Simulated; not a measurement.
## Charge state 0 of V_P in GaP (F-43m)

Aim: the structure, spin and electronic states of V_P in GaP (F-43m) with charge 0. The model is a cell of 54 host atoms with 1 P taken out.

Main program and level: unnamed code; plane-wave PAW DFT, r2SCAN and HSE06; relaxation and single points of a defect supercell.

### Step 1. Starting point

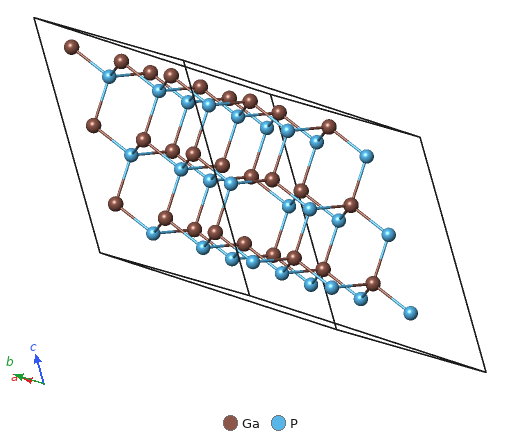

Start, viewed from a free direction; gallium brown, phosphorus blue.

The cell holds 53 atoms: 27 Ga and 26 P. Cell: a = 11.565 Å, b = 11.565 Å, c = 11.565 Å, α = 60.0°, β = 60.0°, γ = 60.0°. It derives from GaP (space group F-43m). Nearest the centre at fractional (0.583, 0.583, 0.250): Ga48 at 2.36 Å, Ga44 at 2.36 Å, Ga32 at 2.36 Å, Ga50 at 2.36 Å, P27 at 3.85 Å, P10 at 3.85 Å, P22 at 3.85 Å, P35 at 3.85 Å.

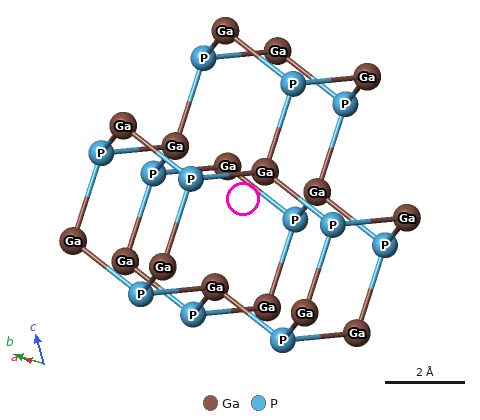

The atoms within 5 Å of the centre. A ring marks the centre wherever it is empty.

As a file:

```xyz
53
Lattice="0.0000 8.1774 8.1774 8.1774 0.0000 8.1774 8.1774 8.1774 0.0000" Properties=species:S:1:pos:R:3 pbc="T T T"
Ga    0.0000    0.0000    0.0000
P     4.0887    4.0887    4.0887
Ga    2.7258    2.7258    0.0000
P     6.8145    6.8145    4.0887
Ga    5.4517    5.4517    0.0000
P     9.5404    9.5404    4.0887
Ga    2.7258    0.0000    2.7258
P     6.8145    4.0887    6.8145
Ga    5.4516    2.7258    2.7258
P     9.5403    6.8145    6.8145
Ga    8.1774    5.4517    2.7258
P    12.2662    9.5404    6.8145
Ga    5.4517    0.0000    5.4517
P     9.5404    4.0887    9.5404
Ga    8.1774    2.7258    5.4517
P    12.2662    6.8145    9.5404
Ga   10.9033    5.4517    5.4517
P    14.9920    9.5404    9.5404
Ga    0.0000    2.7258    2.7258
P     4.0887    6.8145    6.8145
Ga    2.7258    5.4516    2.7258
P     6.8145    9.5403    6.8145
Ga    5.4517    8.1774    2.7258
P     9.5404   12.2662    6.8145
Ga    2.7258    2.7258    5.4516
Ga    5.4516    5.4516    5.4516
P     9.5403    9.5403    9.5403
Ga    8.1774    8.1774    5.4516
P    12.2662   12.2662    9.5403
Ga    5.4517    2.7258    8.1774
P     9.5404    6.8145   12.2662
Ga    8.1774    5.4516    8.1774
P    12.2662    9.5403   12.2662
Ga   10.9033    8.1774    8.1774
P    14.9920   12.2662   12.2662
Ga    0.0000    5.4517    5.4517
P     4.0887    9.5404    9.5404
Ga    2.7258    8.1774    5.4517
P     6.8145   12.2662    9.5404
Ga    5.4517   10.9033    5.4517
P     9.5404   14.9920    9.5404
Ga    2.7258    5.4517    8.1774
P     6.8145    9.5404   12.2662
Ga    5.4516    8.1774    8.1774
P     9.5403   12.2662   12.2662
Ga    8.1774   10.9033    8.1774
P    12.2662   14.9920   12.2662
Ga    5.4517    5.4517   10.9033
P     9.5404    9.5404   14.9920
Ga    8.1774    8.1774   10.9033
P    12.2662   12.2662   14.9920
Ga   10.9033   10.9033   10.9033
P    14.9920   14.9920   14.9920
```

The host's dielectric constants go in as inputs: 10.68 for the electrons alone, 12.72 with the ions, computed on the host (DFPT, PBEsol).

The cell's shortest repeat is 11.6 Å.

The run is spin-polarised, with the moment locked to 1 μB.

### Step 2. Relaxation, r2SCAN

Each atom starts 0.05 Å or so off its site in a random direction: a symmetric start keeps its symmetry, and would miss off-centre moves and Jahn–Teller distortions. Forces are taken on a 2×2×2 shifted mesh. The electron count is odd, so at least one spin is unpaired; this run locks the moment at 1 μB.

Contents of q0_M1.relax/input.yaml:

```yaml
crystal:
  lattice:
    - [0.0, 2.7258125, 2.7258125]
    - [2.7258125, 0.0, 2.7258125]
    - [2.7258125, 2.7258125, 0.0]
  atoms:
    - { symbol: Ga, position: [0.0, 0.0, 0.0] }
    - { symbol: P, position: [0.75, 0.75, 0.75] }
  supercell: [3, 3, 3]
  defects: [{ vacancy: 25 }]
basis:
  ecutwfc: 500
  xc_grid: 2
hamiltonian:
  xc: r2scan
  pseudopotentials: { kind: paw, paw: { folder: soft_1 } }
kpoints:
  mp_grid: { grid: [2, 2, 2], shift: [0.5, 0.5, 0.5] }
magnetization:
  spin_polarized: true
  initial_magnetization: 1
  spin_locking: { lock_magnetization: hard }
scf:
  occupations: { method: fixed }
  max_iter: 80
output:
  forces: true
  charged_corrections:
    epsilon: 10.68
    static_epsilon: 12.72
    defect_position: [0.583333, 0.583333, 0.25]
relax:
  f_tol: 0.02
  max_steps: 60
  random_displacement: { amplitude: 0.05, seed: 4467 }
checkpoint:
  write: "../q0_M1.relax.run"
  compress: false
  write_wavefunctions: true
  write_every: 100000
```

Launch:

```sh
$ dft run input.yaml --threads 32 --pin off --max-ram 84787MiB --backend cuda --events-out ev --progress --plain --runs-dir out --max-vram 78GiB
```

Numbers of over 12 decimals in the logs are rounded to 6 here.

The program printed:

```text
[... repeated set-up lines and file paths are left out, and long positions are rounded to six places ...]
Warning: This run holds its total moment fixed (magnetization.spin_locking.lock_magnetization: hard) and mixes its density by anderson or broyden (scf.mixing.algorithm, typed or taken by auto). [...]
Engine: dft, aarch64-unknown-linux-gnu
Pseudopotentials: kind: paw
Pseudopotential: Ga, paw, valence charge 13, recommended cutoff 500 eV (meta_gga), soft_1/Ga.paw
Pseudopotential: P, paw, valence charge 5, recommended cutoff 500 eV (meta_gga), soft_1/P.paw
Functional definition: r2SCAN
  parameter k0 = 0.174
  parameter k1 = 0.065
  parameter a1 = 4.9479
  exchange = r2scan_x(k0 = k0, k1 = k1, a1 = a1)
  correlation = r2scan_c
[...]
Crystal: 53 atoms, lattice volume = 1093.658 Å³
Basis set: ecut = 500 eV, 27725 PW (Γ), exchange–correlation on 180×180×180 points (8 copies of the dense FFT grid, shifted against one another)
Bands: 294, of which v1, the nominal top of the filled ones, is band 241 counted from 1 (240 counted from 0)
Symmetry: 1 space group operations
k-points: 4 of 8 (time reversal used)
Non-local potential: Ga, projectors of the file, l = 0: 2, l = 1: 2, l = 2: 3, l = 3: 1
Non-local potential: P, projectors of the file, l = 0: 2, l = 1: 2, l = 2: 1
PAW form: soft (Blöchl's): semilocal exchange-correlation on the pseudo side does not see the compensation charge
PAW frozen core: Ga, regenerated for the run's functional (the file was generated under x = pbe(κ = 0.804, μ = 0.219515), c = pbe(β = 0.066725))
PAW frozen core: P, regenerated for the run's functional (the file was generated under x = pbe(κ = 0.804, μ = 0.219515), c = pbe(β = 0.066725))
PAW one-centre angular grid: Ga, 590 points (default); XC on 160 Gauss nodes
PAW one-centre angular grid: P, 302 points (default); XC on 160 Gauss nodes
Initial density: superposition of atomic densities (chi_scale 0.1, normalization cell)
Starting moments: Σ|m| = 1 μB on 53 of 53 sites
Initial wavefunctions: pseudopotential atomic-orbital guess
[...]
Functional: x = r2scan, c = r2scan; τ floored in thin density (d = 2e-4 eV/Å³)
SCF iter   1: F=—  HF=-122100.052102 eV  |Δ(HF+E_count)|=         —  Δρ=2.48e-2 (↑2.34e-2 ↓2.48e-2)  dr2=2.23e1  dr2_τ=1.28e-1  dr2_m=3.71e-2  M=1.000 μB ∫|m|=1.046 μB  Hψ=8520
preconditioner: auto → Resta (q_TF=auto, 2.379 Å⁻¹)  ε∞=4.0  [insulator: Δε(μ)=0.178 eV  Ē_g=14.199 eV  n_scr=258 (ndim 8)  ℏωp=24.6 eV  f_vac=0.000  ε∞_Penn≈4.0]
spin=Collinear: Resta preconditioning applied to the charge; magnetization (m = ρ↑ − ρ↓) channel mixes plain (no charge-response kernel on spin).
SCF iter   2: F=—  HF=-122099.029406 eV  |Δ(HF+E_count)|=    1.02e0  Δρ=1.82e-2 (↑1.82e-2 ↓1.80e-2)  dr2=1.10e1  dr2_τ=1.40e-2  dr2_m=1.16e-3  M=1.000 μB ∫|m|=1.179 μB  Hψ=2618  κ⁻¹=1.0e0(r=1)
[...]
SCF iter  11: F=-122099.396459 eV  HF=-122099.396453 eV  |Δ(HF+E_count)|=   1.05e-5  Δρ=1.15e-5 (↑1.15e-5 ↓1.15e-5)  dr2=2.68e-6  dr2_τ=2.76e-8  dr2_m=2.36e-8  M=1.000 μB ∫|m|=1.184 μB  Hψ=6257
SCF 1 converged in 11 iterations: F = -122099.396459 eV  dr2 = 2.68e-6
  greatest PAW one-centre occupation: 0.993 electrons in one spin orbital (limit 2), on the Ga atom at site 43 (counted from 0), in its partial waves of l = 2
relax step   1: F+E_penalty+E_count = -122099.39645947 eV  Δ(F+E_penalty+E_count) = +0.000e0 eV  max|allowed force component| = 1.220e0 eV/Å  Δτ_max = 0.0000 Å  (11 SCF iters, dr2 threshold 1.00e-5 eV, accepted)
[... the SCF cycles and remarks between the steps are left out from here to the last step ...]
relax step   2: F+E_penalty+E_count = -122100.07709934 eV  Δ(F+E_penalty+E_count) = -6.806e-1 eV  max|allowed force component| = 4.486e-1 eV/Å  Δτ_max = 0.1380 Å  (7 SCF iters, dr2 threshold 9.30e-5 eV, accepted)
relax step   3: F+E_penalty+E_count = -122100.17690241 eV  Δ(F+E_penalty+E_count) = -9.980e-2 eV  max|allowed force component| = 4.479e-2 eV/Å  Δτ_max = 0.0471 Å  (8 SCF iters, dr2 threshold 1.26e-5 eV, accepted)
relax step   4: F+E_penalty+E_count = -122100.17774843 eV  Δ(F+E_penalty+E_count) = -8.460e-4 eV  max|allowed force component| = 1.964e-2 eV/Å  Δτ_max = 0.0857 Å  (12 SCF iters, accepted)
[...]
SCF 5 converged in 10 iterations: F = -122100.178654 eV  dr2 = 3.13e-8
relax step   5: F+E_penalty+E_count = -122100.17865410 eV  Δ(F+E_penalty+E_count) = -9.057e-4 eV  max|allowed force component| = 8.883e-3 eV/Å  Δτ_max = 0.0390 Å  (10 SCF iters, accepted)
[...]
NSCF: frozen V_eff on 4 k-points
the band table was solved once a step of the walk had ended and its energy, with any forces and stress, was formed, with the checks that follow a solve (11446 applications of the Hamiltonian). They found nothing against the state; [...]
[...]
iter 1 solved again at ethr=6.58e-12 eV; its pass at ethr=3.10e-3 eV (dr2=3.17e-8 eV) is discarded
SCF iter   1: F=—  HF=-122100.178654 eV  |Δ(HF+E_count)|=         —  Δρ=7.93e-7 (↑7.93e-7 ↓7.26e-7)  dr2=3.14e-8  dr2_τ=4.11e-11  dr2_m=4.59e-10  M=1.000 μB ∫|m|=1.198 μB  Hψ=8475
[...]
SCF iter   2: F=-122100.178654 eV  HF=-122100.178654 eV  |Δ(HF+E_count)|=   5.92e-9  Δρ=5.80e-7 (↑5.80e-7 ↓5.72e-7)  dr2=1.87e-8  dr2_τ=2.29e-11  dr2_m=7.46e-11  M=1.000 μB ∫|m|=1.198 μB  Hψ=4940
SCF 6 converged in 2 iterations: F = -122100.178654 eV  dr2 = 1.87e-8
[...]
NSCF: frozen V_eff on 4 k-points
the band table was solved once a step of the walk had ended and its energy, with any forces and stress, was formed, with the checks that follow a solve (8446 applications of the Hamiltonian). They found nothing against the state; [...]
SCF converged after 2 iterations
Stability not checked: this state was not tested for a lower state beside it, because the mixer in use, unlike msr1, does not test its closes by its own steps (another_mixer; see scf.mixing.algorithm and scf.lower_state_search)
Magnetization: 1.0000 μB (241.0000 up, 240.0000 down)
Absolute magnetization: 1.1577 μB (∫|ρ↑−ρ↓|, with the PAW one-centre terms)
Spin contamination: 0.0068 ħ² per cell (⟨S²⟩ above its minimum at these occupations)
Per-site moments (μB) at R_I (Å): [(9.582394525614287e-5, 0.973616), (0.000353335, 0.973469), (0.00926936, 0.973506), [... 6 left out ...]
Free energy (F): -122100.178654 eV
Harris-Foulkes:  -122100.178654 eV  (|F-HF|=8.11e-9)
Internal energy: -122100.178654 eV  (E = F + TS)
E sigma→0 (E₀):  -122100.178654 eV
Fermi energy:    7.766535 (↑ 7.854182, ↓ 6.450599) eV
--- Per-component energies (eV) ---
  E_band       = -1921.028225
  E_kinetic    = 4781.141980
  E_local      = -45419.005764  (includes V_loc(G=0)·N_el)
  E_nonlocal   = -1632.816388
  E_hartree    = 27522.050684
  E_xc         = -3319.869086
  E_vxc        = -3250.591035  (∫ρ·V_xc dr)
  E_paw        = -68897.327747  (= ΣΔE_a)
  E_vpaw       = -11600.431548  (= ΣTr[D̂ρ^β])
  E_aug_tail   = 0.000837  (compensation charges beyond the density's cutoff)
  E_vtau       = 156.572971  (kinetic-family band-sum trace: ∫τ·v_τ [+ j·A + Jᵃ·Aᵃ] dr)
  E_ewald      = -35114.358508
  E_core_change = -19.994662  (= ΣΔE_core)
  E_smearing   = -0.000000  (= −TS)
  E_closure    = -0.000000  (closes the sum)
  Σ components = -122100.178654   (vs F -122100.178654, Δ=0.00e0)
--- Forces (eV/Å), atoms counted from 1 ---
  atom   1  Ga    -0.00006842     0.00167706     0.00067256
  atom   2  P      0.00118170     0.00238354     0.00379570
  [... 4 atoms left out ...]
  [... 47 more lines of this table ...]
  max |Σ_I F_I| component: 6.40e-4 eV/Å
--- Band table (eV; the first three rows and the last of 8) ---
  k-point 0 ↑: bands = ["-8.4264", "-8.4260", "-8.4211", "-8.4069", "-8.4066", "-8.4062", "-8.3943", "-8.3941", "-8.3934", "-8.3885", [... rest cut ...]
  k-point 1 ↑: bands = ["-8.4295", "-8.4264", "-8.4211", "-8.4092", "-8.4077", "-8.4054", "-8.3993", "-8.3946", "-8.3890", "-8.3886", [... rest cut ...]
--- Relaxed structure (5 steps of the walk, 5 accepted, 0 SCFs on fresh bases) ---
  F+E_penalty+E_count = -122100.17865410 eV   max|allowed force component| = 8.883e-3 eV/Å
  atoms:
    - { symbol: Ga, position: [-0.000821, 0.001378, -0.000700] }
    - { symbol: P, position: [0.248841, 0.250929, 0.249677] }
    [... 4 atoms left out ...]
  [... 47 more lines of this table ...]
```

The job ended after 15 s (1 × NVIDIA GB200 with 32 threads of Arm Neoverse V2, shared host; peak memory 5 GiB).

Relaxation path:

```
step  energy less that of the first step (eV)  largest force component (eV/Å)
   1                                   0.0000                          1.2199
   2                                  -0.6806                          0.4486
   3                                  -0.7804                          0.0448
   4                                  -0.7813                          0.0196
   5                                  -0.7822                          0.0089
```

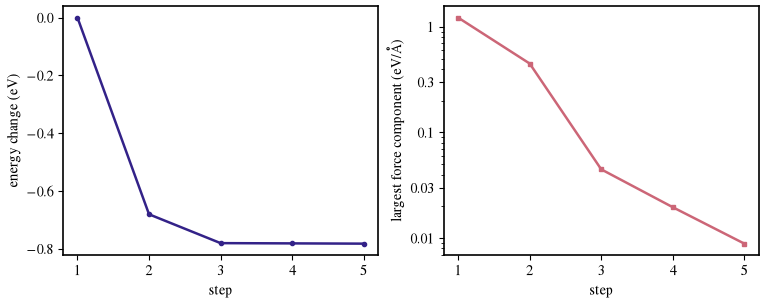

Energy and largest force along the relaxation.

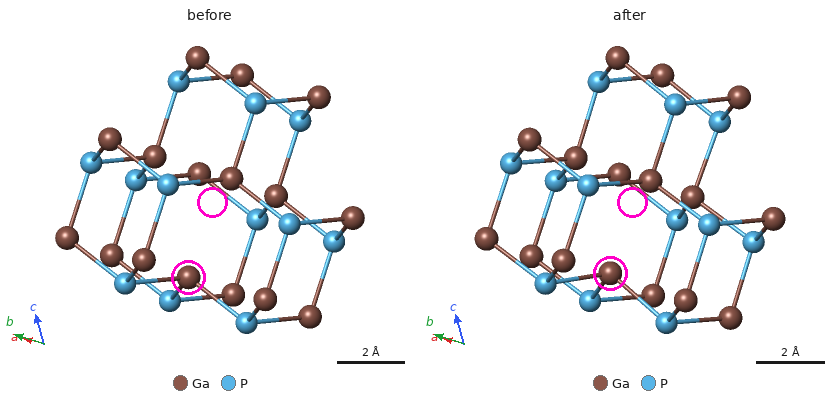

Before and after: the atoms that start within 5 Å of the centre. Ga48, which moves most, is ringed if it is among them. A ring with no atom in it marks the empty centre.

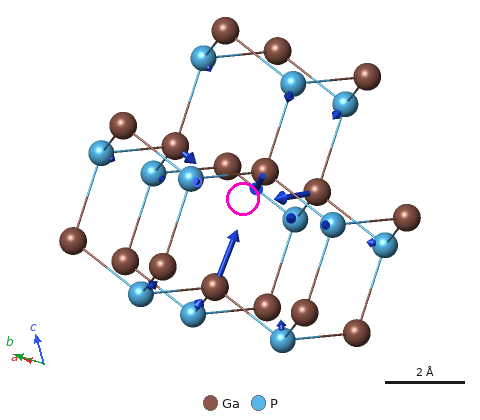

Displacements in the relaxation from the typed sites near the centre, exaggerated, the mean shift taken out; the longest in the cell stands for 0.16 Å. A ring marks the centre wherever it is empty.

The atoms that moved most (Å, from the sites as typed, ahead of the random displacement, the mean shift of all atoms taken out):

```
atom      dx      dy      dz  length
Ga48   0.088   0.086  -0.101   0.159
Ga32  -0.097   0.080   0.082   0.150
Ga44   0.078  -0.092   0.078   0.143
Ga50  -0.034  -0.033  -0.031   0.057
 P47   0.026  -0.004  -0.029   0.039
 P35  -0.002   0.025  -0.028   0.038
 P10  -0.028  -0.004   0.024   0.037
 P14  -0.028   0.023  -0.002   0.037
```

The largest force component ends at 0.0089 eV/Å, within the tolerance of 0.02 eV/Å. The energy fell by 0.78 eV, counted from the randomly displaced start.

Neighbours of the ideal centre at the end:

```
atom  distance (Å)
Ga48         2.202
Ga44         2.207
Ga32         2.221
Ga50         2.305
 P37         3.807
 P47         3.811
 P22         3.813
 P20         3.819
 P29         3.822
 P10         3.823
 P35         3.824
  P8         3.830
 P14         3.831
 P43         3.835
 P27         3.838
 P31         3.846
```

(Continued in part 2 of 2.)

[Logs are printed without paths, hosts, clocks, repeated set-up lines and the standing remarks that a program may print on its own settings, such as how far it seeks lower states.]

[Hosts, paths, dates, database ids (printed as entryN), source tags and the programs' standing remarks are cut or masked in the printed files.]

[A defect's name tells the site on which it was built; relaxed atoms can leave that site.]

[For some hosts the program warned that the k-mesh of the response run may be too coarse for force constants and the static dielectric constant; such warnings are not shown here.]
